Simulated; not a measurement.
# Atoms in Ta₂H

Ta₂H, orthorhombic, space group C222 (No. 21); a = 3.428 Å, b = 4.772 Å and c = 4.793 Å. This is the relaxed structure, by PBE.

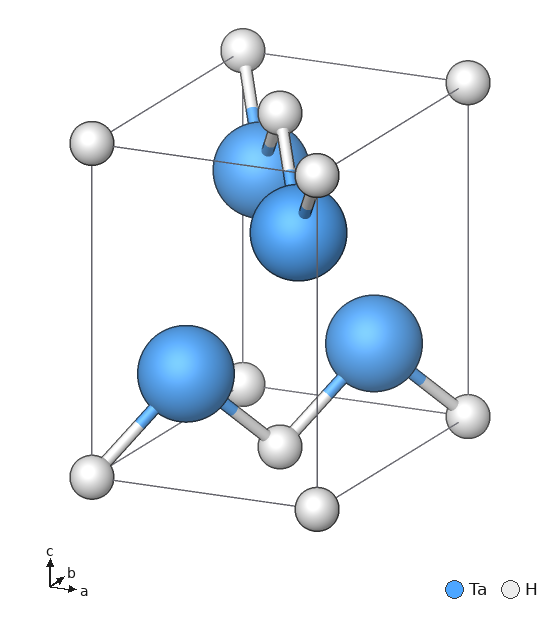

Thin lines mark the conventional cell.

Around each Ta lie two H, 1.94 Å away. Each H is bound to four Ta. The bonds drawn link the atoms into layers; none run from one layer to the next.

With 2 formula units in a cell of 78.4 Å³ the density is 15.37 g/cm³. Whether Ta₂H takes this structure at room conditions isn't tested here.

The run (cell relaxation, PBE, Ta2H, 3 atoms, k-mesh 12×12×8, cutoff 420 eV) took 18 s on 4 threads of Arm Neoverse V2, shared host.
